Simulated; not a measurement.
# Charge states of V_Cl in SrCl₂

A Cl vacancy (V_Cl) in SrCl₂ (Fm3̄m), in a supercell of 48 atoms. The energies are r²SCAN results of an electronic-structure code. Zero on the horizontal axis is the valence edge.

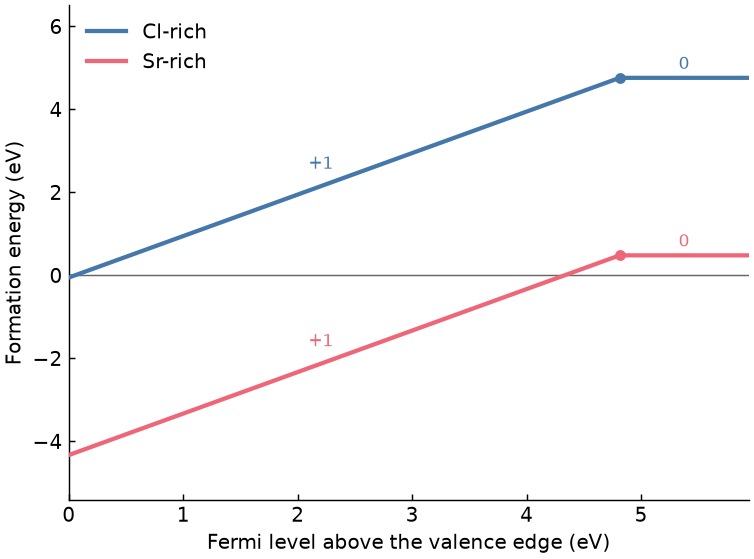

As the Fermi level rises through the gap, the lowest state goes +1 → 0. The transition level is ε(+1/0) = 4.81 eV, counted from the valence edge. Going from Cl-rich to Sr-rich conditions lowers all formation energies by 4.28 eV and leaves the transition levels where they are. Under Cl-rich and Sr-rich conditions the energy falls below zero for some positions of the Fermi level, where the crystal would take up the defect by itself. Each limit is set by that element alone; where another compound of these elements is stable, the true range is narrower. Charge states from +1 to 0 were run. Charged states carry corrections for the periodic images and the potential's zero, of up to 0.03 eV. The gap is 5.94 eV in r²SCAN, as a rule still less than the measured one.

Unless a measurement is named, the values are calculated.

Measured cost of this study's runs, whether or not they are used above, all on 4 threads of AMD EPYC 9R45 (Zen 5), shared host:

| run | level | formula | atoms | charge | k-mesh | cutoff | runs | wall time |
| --- | --- | --- | --- | --- | --- | --- | --- | --- |
| cell relaxation | r2SCAN | SrCl2 | 3 | 0 | 7×7×7 | 500 eV | 1 | 0.99 s |
| SCF | r2SCAN | SrCl2 | 3 | 0 | 7×7×7 | 500 eV | 1 | 0.36 s |
| SCF | r2SCAN | SrCl2 | 48 | 0 | 1×1×1 | 500 eV | 3 | 3.3 to 6.5 s each |
| relaxation of atoms | r2SCAN | SrCl2 | 48 | 0 | 1×1×1 | 500 eV | 2 | 5.3 to 14 s each |
| relaxation of atoms | r2SCAN | Sr16Cl31 | 47 | +1 | 1×1×1 | 500 eV | 1 | 22 s |
| relaxation of atoms | r2SCAN, spin-polarised | Sr16Cl31 | 47 | 0 | 1×1×1 | 500 eV | 1 | 44 s |
| SCF, from a saved state | r2SCAN | Sr16Cl31 | 47 | +1 | 1×1×1 | 500 eV | 1 | 3.7 s |
| SCF, from a saved state | r2SCAN, spin-polarised | Sr16Cl31 | 47 | 0 | 1×1×1 | 500 eV | 1 | 18 s |
| SCF and fields at the nuclei, from a saved state | r2SCAN, spin-polarised | Sr16Cl31 | 47 | 0 | 1×1×1 | 500 eV | 1 | 11 s |
| SCF and bands | r2SCAN | SrCl2 | 3 | 0 | 7×7×7 | 500 eV | 1 | 0.89 s |
| place-levels (post-processing) | r2SCAN | Sr16Cl31 | 47 | 0 | – | – | 1 | 0.14 s |

Each time is that of one step. Some steps read the files of earlier runs, which need not all be listed here.
